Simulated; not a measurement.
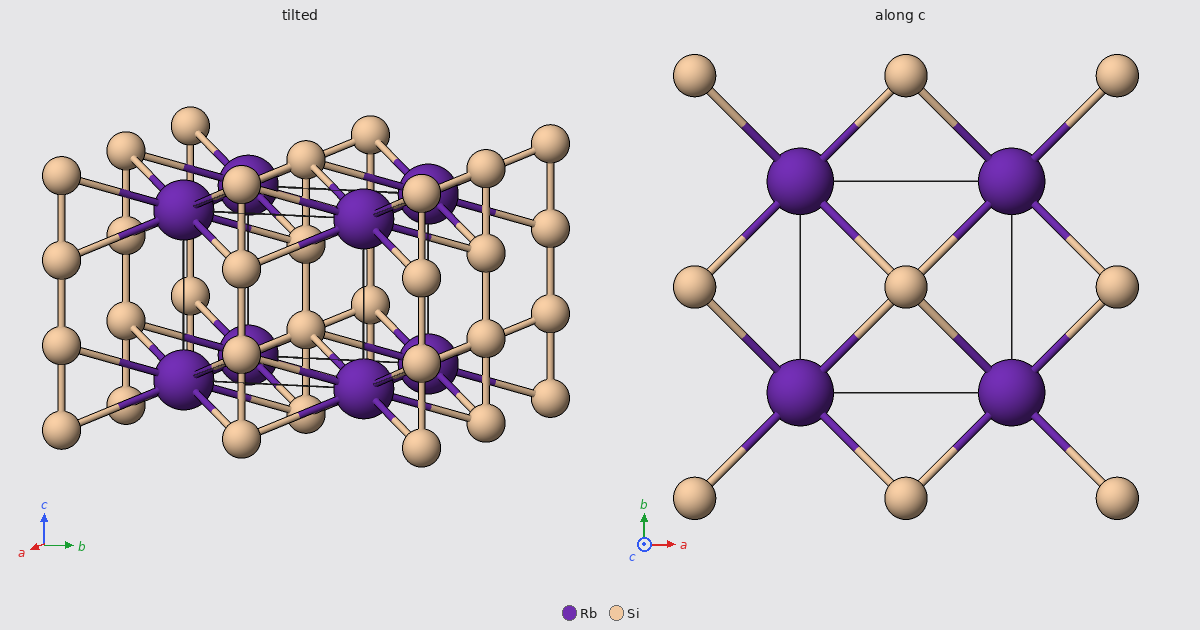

Structure drawing (ball-and-stick), viewed slightly off an axis and along the c axis. The conventional unit cell is outlined; an atom on or near a face, edge or corner is repeated at each equivalent position. A few atoms beyond the faces are included. Cell: a = 4.97 Å, b = 4.97 Å, c = 4.46 Å, α = 90.00°, β = 90.00°, γ = 90.00°.

Starting structure: a structure type filled with these elements by a generator (whether the compound takes this form wasn't checked). Earlier steps of the study may have refined or changed the cell and positions. It was run through an electronic-structure code as a DFT input.

> Describe the crystal.

Chemical formula RbSi₂. The atoms follow space group P4/mmm (No. 123); the Bravais lattice is primitive tetragonal. It has 3 atoms to the cell (1 Rb, 2 Si). The coordination shell of Rb holds eight Si at about 3.7 Å. Si is linked to four Rb and two Si (about 3.7 Å to Rb, 2.2 Å to Si). With all bonds counted the structure is a three-dimensional framework. Leaving out the bonds to Rb, what remains is Si chains along [001].

Computational set-up: DFT PBE+D3(BJ), scalar-relativistic, plane waves, PAW, plane-wave cutoff 420 eV, a 10×10×10 sampling of the Brillouin zone, Gaussian smearing of 0.1 eV, no spin polarisation.

> Metal or not?

A metal: bands cross the Fermi level.

> What net charge does each kind of atom have (Bader)?

Rb +0.75 e; Si -0.38 e.

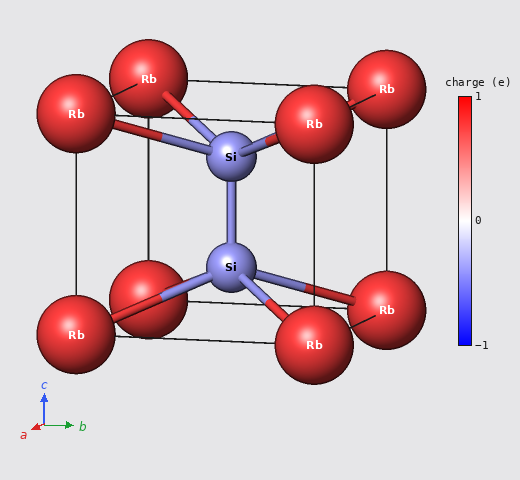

The atoms coloured by those charges. The run's cell of 3 atoms is drawn.

> Is this the relaxed geometry?

Yes. All forces vanish to within 0.01 eV/Å. The pressure is 0.0 GPa, close to zero.

The PBE+D3(BJ) single point behind this (3 atoms in its input) took 26 s on one thread of Intel Xeon 6975P-C (Granite Rapids), with a peak memory of 0.57 GiB. The command was `dft run input.yaml --threads 1 --pin off --max-ram 2560MiB --backend cpu --events-out ev --progress --plain --runs-dir out`. The host was shared with other jobs. The program was a development build.
